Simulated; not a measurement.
**Single-point calculation of ZnO**

The run: single-point calculation of ZnO (P6₃mc, 4 atoms in the cell). Method and program: DFT, PBE, dispersion d4, plane waves, PAW, no spin polarisation.

The structure derives from a Materials Project entry.

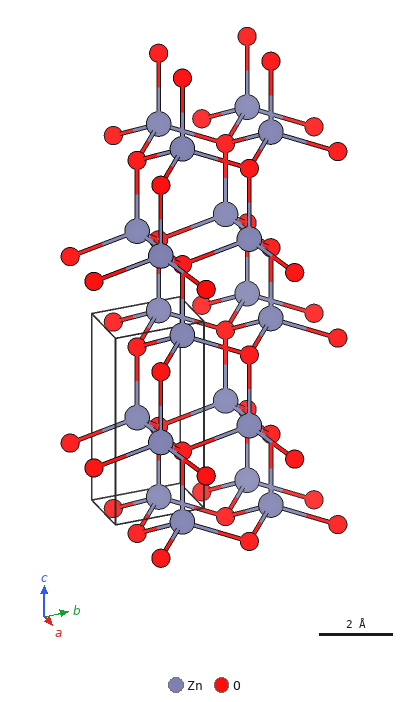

Fig. 1: The structure (ball-and-stick view of the cell of the calculation, repeated 2 × 2 × 2, seen slightly off an axis; bonded neighbours outside the cell are drawn too). An atom can appear more than once, as a periodic image.

## The input
```yaml
crystal:
  lattice:
    - [3.279387499, 0.0, 0.0]
    - [-1.6396937495, 2.840032883, 0.0]
    - [0.0, 0.0, 5.2931776347]
  atoms:
    - { symbol: Zn, position: [0.6666666667, 0.3333333333, 0.5006021952] }
    - { symbol: Zn, position: [0.3333333333, 0.6666666667, 0.0006021952] }
    - { symbol: O, position: [0.6666666667, 0.3333333333, 0.8797078048] }
    - { symbol: O, position: [0.3333333333, 0.6666666667, 0.3797078048] }
basis:
  ecutwfc: 420
kpoints:
  mp_grid: { grid: [9, 9, 6] }
hamiltonian:
  xc: pbe
  dispersion: d4
scf:
  occupations: { method: gaussian, width: 0.02 }
output:
  forces: true
  eigenvalues: true
  stress: true
```

Command:
```bash
dft run input.yaml --threads 8 --pin off --max-ram 16384MiB --backend cpu --events-out ev --progress --plain --runs-dir out
```

## The program's output
```
Engine: dft, x86_64-unknown-linux-gnu
Pseudopotentials: kind: paw
Pseudopotential: Zn, paw, valence charge 12, recommended cutoff 420 eV (normal), Zn.paw
Pseudopotential: O, paw, valence charge 6, recommended cutoff 420 eV (normal), O.paw
Functional definition: PBE
  parameter kappa = 0.804
  parameter beta = 0.06672455060314922
  exchange = pbe_x(kappa = kappa, mu = beta*pi^2/3)
  correlation = pbe_c(beta = beta)
Crystal: 4 atoms, lattice volume = 49.298 Å³
Basis set: ecut = 420 eV, 989 PW (Γ), exchange–correlation on 48×48×72 points (8 copies of the dense FFT grid, shifted against one another)
Bands: 22, of which v1, the nominal top of the filled ones, is band 18 counted from 1 (17 counted from 0)
Symmetry: 12 space group operations
Space group: P63mc (ITA 186), of the structure as read, at distance tolerance 3.7e-5 Å
k-points: 48 of 486 (time reversal used)
Non-local potential: Zn, projectors of the file, l = 0: 2, l = 1: 2, l = 2: 3, l = 3: 1
Non-local potential: O, projectors of the file, l = 0: 2, l = 1: 2, l = 2: 1
PAW form: soft (Blöchl's): semilocal exchange-correlation on the pseudo side does not see the compensation charge
PAW one-centre angular grid: Zn, 590 points (default); XC on 64 Gauss nodes
PAW one-centre angular grid: O, 110 points (default); XC on 64 Gauss nodes
Initial density: superposition of atomic densities (neutral atoms: chi_scale 0, normalization atom), corrected by the library's trained network
Initial wavefunctions: pseudopotential atomic-orbital guess
Functional: x = pbe(κ = 0.804, μ = 0.2195149727645171), c = pbe(β = 0.06672455060314922)
SCF iter   1: F=—  HF=-7774.611172 eV  |F-HF|=—  |Δ(HF+E_count)|=         —  Δρ=6.21e-4  dr2=6.57e-5  ethr=1.77e-3  ⟨swp⟩=6.0  Hψ=4673  notcnv=0
preconditioner: auto → Resta (q_TF=auto, 2.589 Å⁻¹)  ε∞=7.5  [insulator: Δε(μ)=0.744 eV  Ē_g=12.460 eV  σ=0.020 eV  W_gap=1.00  n_scr=22 (ndim 8)  ℏωp=31.7 eV  f_vac=0.043  D(μ)=0.00/eV (n_scr^D=0)  ε∞_Penn≈7.5]
SCF iter   2: F=—  HF=-7774.612525 eV  |F-HF|=—  |Δ(HF+E_count)|=   1.35e-3  Δρ=4.10e-4  dr2=2.75e-5  ethr=1.83e-7  ⟨swp⟩=3.0  Hψ=2899  notcnv=0
SCF iter   3: F=—  HF=-7774.612593 eV  |F-HF|=—  |Δ(HF+E_count)|=   6.80e-5  Δρ=2.39e-4  dr2=1.21e-5  ethr=7.64e-8  ⟨swp⟩=2.0  Hψ=1824  notcnv=0
SCF iter   4: F=—  HF=-7774.612636 eV  |F-HF|=—  |Δ(HF+E_count)|=   4.30e-5  Δρ=7.78e-5  dr2=1.50e-6  ethr=3.36e-8  ⟨swp⟩=2.0  Hψ=1742  notcnv=0
SCF iter   5: F=—  HF=-7774.612642 eV  |F-HF|=—  |Δ(HF+E_count)|=   6.07e-6  Δρ=1.92e-5  dr2=1.01e-7  ethr=4.16e-9  ⟨swp⟩=2.0  Hψ=1851  notcnv=0
SCF iter   6: F=-7774.612643 eV  HF=-7774.612643 eV  |F-HF|=2.99e-9  |Δ(HF+E_count)|=   5.51e-7  Δρ=1.02e-5  dr2=3.93e-8  ethr=2.78e-10  ⟨swp⟩=5.1  Hψ=4705  notcnv=0
SCF 1 converged in 6 iterations: F = -7774.612643 eV  dr2 = 3.93e-8
  greatest PAW one-centre occupation: 0.987 electrons in one spin orbital (limit 2), on the Zn atom at site 1 (counted from 0), in its partial waves of l = 2
```

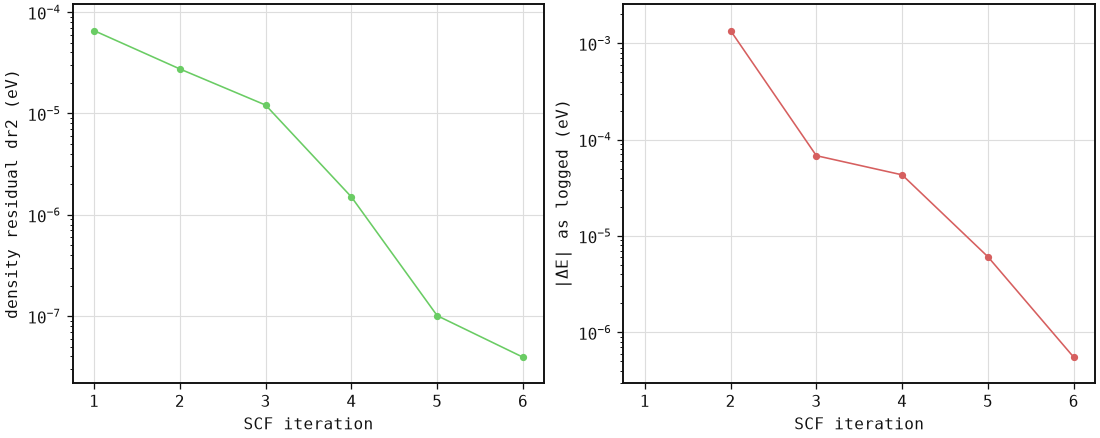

Fig. 2: Convergence of the self-consistent field: density residual dr2 and size of the energy change against the SCF iteration. The residual falls at every step.

```
SCF converged after 6 iterations
Free energy (F): -7774.612643 eV
Harris-Foulkes:  -7774.612643 eV  (|F-HF|=2.99e-9)
Internal energy: -7774.612643 eV  (E = F + TS)
E sigma→0 (E₀):  -7774.612643 eV
Fermi energy:    7.082169 eV
--- Per-component energies (eV) ---
  E_band       = 50.944748
  E_kinetic    = 610.041304
  E_local      = -4055.906068  (includes V_loc(G=0)·N_el)
  E_nonlocal   = 1335.259192
  E_hartree    = 1665.233212
  E_xc         = -419.301795
  E_vxc        = -288.964343  (∫ρ·V_xc dr)
  E_paw        = -3980.686151  (= ΣΔE_a)
  E_vpaw       = -879.958524  (= ΣTr[D̂ρ^β])
  E_aug_tail   = 0.004160  (compensation charges beyond the density's cutoff)
  E_ewald      = -2928.336894
  E_disp       = -0.919602  (pairwise vdW)
  E_smearing   = -0.000000  (= −TS)
  E_closure    = 0.000000  (closes the sum)
  Σ components = -7774.612643   (vs F -7774.612643, Δ=0.00e0)
--- Forces (eV/Å), atoms counted from 1 ---
  atom   1  Zn     0.00000000     0.00000000     0.00202298
  atom   2  Zn     0.00000000    -0.00000000     0.00202298
  atom   3  O      0.00000000    -0.00000000    -0.00205398
  atom   4  O     -0.00000000     0.00000000    -0.00205398
  max |Σ_I F_I| component: 6.20e-5 eV/Å
--- Stress (GPa, compression-positive) ---
       -3.194129       0.000000       0.000000
        0.000000      -3.194129       0.000000
        0.000000       0.000000      -3.136155
  P = ⅓ Tr σ = -3.1748 GPa (-31.748 kbar)
--- Band table (eV; the first three rows and the last of 48) ---
  k-point 0: bands = ["-11.0931", "-10.4238", "1.1642", "1.1642", "1.2038", "1.3428", "1.3459", "1.3459", "2.2386", "2.2386", "2.4307", "2.4307", "2.6975", "5.9597", "5.9597", "6.6306", "6.7100", "6.7100", "7.4540", "11.8242", "14.7868", "19.4661"]
  k-point 1: bands = ["-11.0504", "-10.4709", "1.1602", "1.1709", "1.1709", "1.2092", "1.3276", "1.3276", "2.2562", "2.2562", "2.4231", "2.4231", "3.0149", "6.0111", "6.0111", "6.0678", "6.6610", "6.6610", "8.1003", "11.5898", "14.9993", "19.4720"]
  k-point 2: bands = ["-10.9324", "-10.5979", "1.0402", "1.0645", "1.1929", "1.1929", "1.2826", "1.2826", "2.3008", "2.3008", "2.3979", "2.3979", "3.6961", "5.2805", "6.1505", "6.1505", "6.5262", "6.5262", "9.0871", "10.9625", "15.6189", "18.0260"]
  k-point 47: bands = ["-10.2927", "-10.2927", "1.1892", "1.1892", "1.3860", "1.3860", "1.8928", "1.8928", "2.2471", "2.2471", "2.7246", "2.7246", "3.0731", "3.0731", "4.1314", "4.1314", "5.5258", "5.5258", "14.5153", "14.5153", "14.6714", "14.6714"]
```

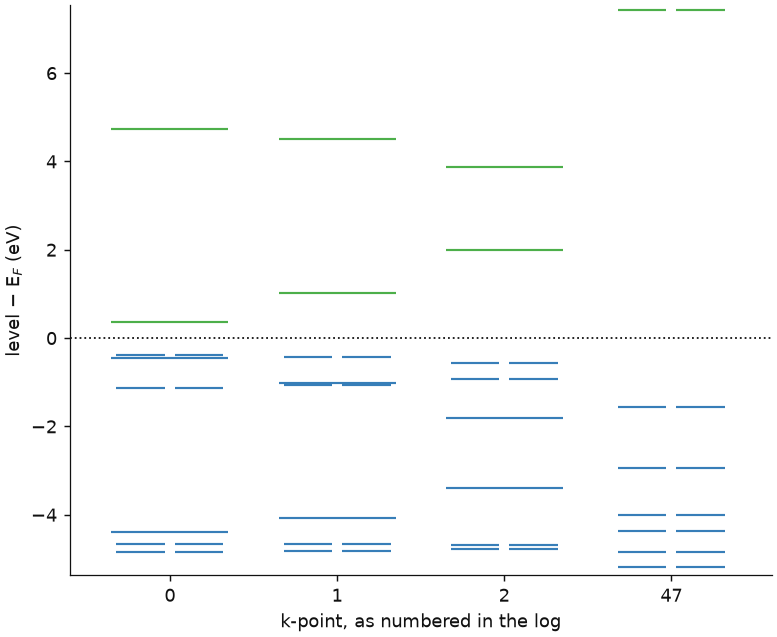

Fig. 3: Kohn–Sham levels near the Fermi level (dotted) at the few k-points that the log prints; levels within 0.02 eV of each other stand side by side. Among these points the highest filled and lowest empty levels are 0.74 eV apart, which is the gap on the mesh.

## Key numbers

```json
{"quantity": "outcome", "value": "converged"}
{"quantity": "space group (tolerance 0.01 Å)", "value": "P6₃mc (186)"}
{"quantity": "electrons treated", "value": "36"}
{"quantity": "free energy", "value": "−7774.6126 eV"}
{"quantity": "Fermi energy", "value": "7.082 eV"}
{"quantity": "gap on the k-point mesh", "value": "0.74 eV"}
{"quantity": "pressure", "value": "−3.17 GPa"}
{"quantity": "largest force (length of the vector)", "value": "0.002 eV/Å"}
{"quantity": "hardware", "value": "8 threads of Intel Xeon @ 2.50GHz (Skylake/Cascade Lake), 189 GiB of memory available, shared host"}
{"quantity": "wall time", "value": "2.2 s (CPU time 11 s)"}
{"quantity": "peak memory", "value": "0.47 GiB"}
```

## Remarks

Settings chosen away from the usual ones: hamiltonian.dispersion set to d4.
